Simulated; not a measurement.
## Single-point calculation, with input and output: Cs5H6 (charge −1)

- system: Cs5H6, charge −1
- method: RKS PBE-QIDH (frozen core)/def2-TZVPD

The geometry comes from this level: PBE0-D4/def2-SVPD.

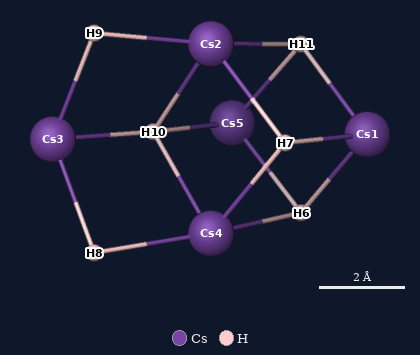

The structure (ball-and-stick view, seen at a tilt; atoms are numbered from 1 in the order of the input). Sticks mark near contacts. Bond lengths as drawn: Cs–H 2.84 to 3.25 Å.

## Summary

```tsv
quantity	value
outcome	converged
total energy	−2829.6002 eV
mean-field energy	−2822.6355 eV
SCF solution under orbital rotations	stable
hardware	4 threads of Arm Neoverse V2, 23 GiB of memory available, shared host
wall time	10 s (CPU time 38 s)
peak memory	0.76 GiB
```

## Input
```yaml
crystal:
  periodic: [false, false, false]
  atoms:
    - {symbol: Cs, position_ang: [-0.289371, -2.155438, -3.042041]}
    - {symbol: Cs, position_ang: [1.902233, 1.069425, -0.922680]}
    - {symbol: Cs, position_ang: [0.787740, 1.850740, 3.224119]}
    - {symbol: Cs, position_ang: [-0.696594, -1.805355, 1.362794]}
    - {symbol: Cs, position_ang: [-2.522853, 1.111245, -1.469457]}
    - {symbol: H, position_ang: [-2.594893, -1.797903, -1.275159]}
    - {symbol: H, position_ang: [1.444308, -1.942601, -0.804788]}
    - {symbol: H, position_ang: [-0.027039, -0.824124, 4.072044]}
    - {symbol: H, position_ang: [2.996449, 2.499800, 1.424448]}
    - {symbol: H, position_ang: [-0.713461, 1.235235, 0.738569]}
    - {symbol: H, position_ang: [-0.286529, 0.758976, -3.307849]}
basis:
  gaussian: {orbitals: def2-TZVPD, initial_orbitals: start.molden}
total_charge: -1
hamiltonian: {xc: {name: PBE-QIDH}}
scf: {omitted_lower_state_checks: [starts]}
```

Command:
```bash
dft run in.yaml --threads 4 --pin off --events-out ev --progress --plain --max-ram 3916MiB
```

## Output
```
Functional definition: PBE-QIDH
  name "PBE-QIDH"
  cite "Brémond, Sancho-García, Pérez-Jiménez & Adamo, J. Chem. Phys. 141, 031101 (2014) doi:10.1063/1.4890314"
  cite "Perdew, Burke & Ernzerhof, Phys. Rev. Lett. 77, 3865 (1996) doi:10.1103/PhysRevLett.77.3865"
  parameter a = 3^(-1/3)
  parameter c = 1/3
  exchange = (1 - a)*pbe_x + a*exact_x
  correlation = (1 - c)*pbe_c + c*(mp2_os + mp2_ss)
these checks for a lower state are left out or cut short: starts
1926 factors; integrals over basis functions are off by at most 2.2e-4 eV
mean field evaluation 1: about -2822.2462 eV, gradient 7.0e0 eV
mean field evaluation 2: about -2822.4807 eV, gradient 2.6e-1 eV
mean field evaluation 4: about -2822.6354 eV, gradient 5.9e-3 eV
mean field evaluation 8: about -2822.6354 eV, gradient 2.8e-6 eV
mean field -2822.63544828 eV, -103.7299394734 hartree, gradient 4.2e-6 eV, S^2 0.000000; 0 other end points of the search recorded, 0 dependent functions left out
reference -2822.63548365 eV, -103.7299407733 hartree; 26, 26 occupied and 188, 188 virtual orbitals, 1926 factors
second order -20.89408463 eV of doubles, -0.00000000 eV of singles
Total energy: -2829.60017853 eV, -103.9858885892 hartree
Checks for a lower state left out: starts
```
